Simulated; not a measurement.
# From density of states to photoemission: Ag₃Sb

Ag₃Sb, orthorhombic, space group Pmm2 (No. 25); a = 2.990 Å, b = 4.820 Å and c = 5.225 Å. Computed with r²SCAN (a plane-wave cutoff of 500 eV and 12 × 8 × 8 k-points); the density of states was taken on 16 × 10 × 10 k-points. Each shell's density of states is weighted with its atomic cross section and broadened (Gaussian of 0.35 eV, Lorentzian of 0.1 eV).

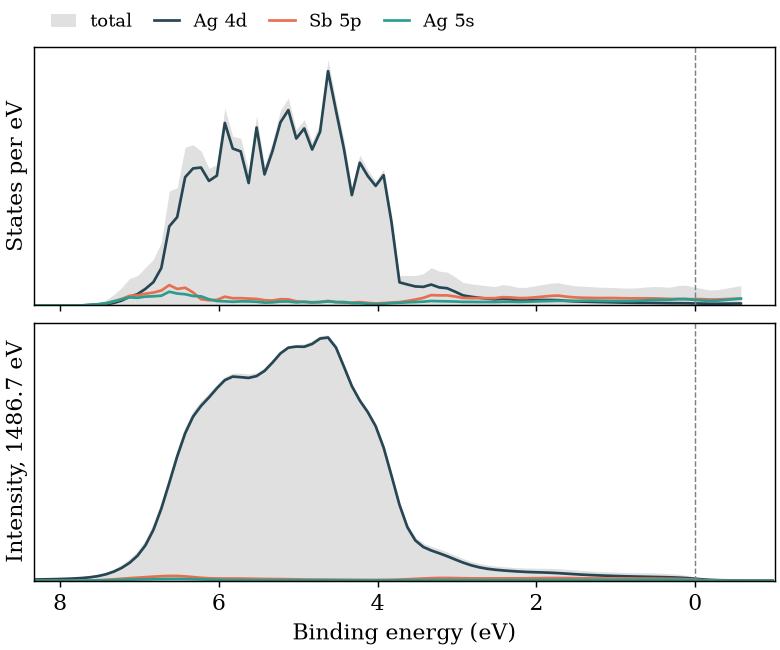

Of the filled states in the plot 81 % are Ag 4d, but they give 96 % of the intensity that these states yield at 1486.7 eV, since their cross section per electron is the larger one. In the plot the spectrum has its maximum at 4.6 eV (Ag 4d, 99 %). Deeper filled states (mostly Sb 5s, near 10.8 eV) aren't shown.

Measured spectra hold satellites and a background too, and their peaks are shifted by self-energy effects. r²SCAN puts filled localised shells such as Ag 4d too close to the Fermi level. The run has no spin–orbit coupling, which matters for Sb.

Run time: 2.9 min on 2 threads of Arm Neoverse V1, shared host (SCF, states at listed k-points, bands and DOS, r2SCAN, Ag3Sb, 4 atoms, k-mesh 12×8×8, cutoff 500 eV, dense mesh 16×10×10).
